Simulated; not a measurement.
# AlO(OH): the ²⁷Al central transition at 7.05 and 14.1 T

AlO(OH), space group Pnnm, No. 58. The field gradients at the nuclei come from a PBEsol calculation by the program. ²⁷Al has spin 5/2. Drawn is its central transition under fast spinning, to second order in the quadrupolar coupling, with 0.25 ppm of broadening; dotted lines mark the isotropic shift.

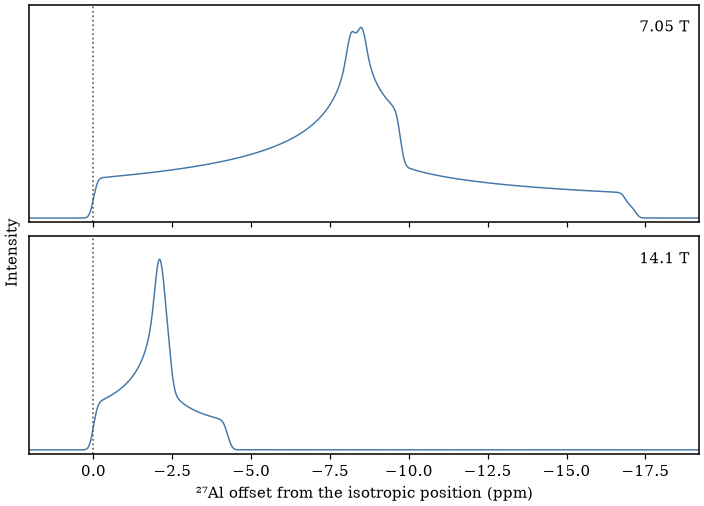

```
site               neighbours  atoms in the computed cell  C_Q (MHz)     η
  Al  six O at 1.93 to 1.96 Å                           2       2.47  0.96
```

One site gives one such line: its steps and horns come from crystallites in all orientations, not from several sites. The second-order effect pulls the line to the right of its isotropic position, the centre of gravity of Al by 7.8 ppm at 7.05 T and by 1.9 ppm at 14.1 T. In ppm it falls with the square of the field, so the width shrinks by the same factor, 4.0. NMR of AlO(OH) has been measured on another structure (Cmc2₁).

The run (SCF and fields at the nuclei, PBEsol, AlHO2, 8 atoms, k-mesh 4×4×6, cutoff 420 eV) took 0.55 s on 4 threads of Arm Neoverse V2, shared host.
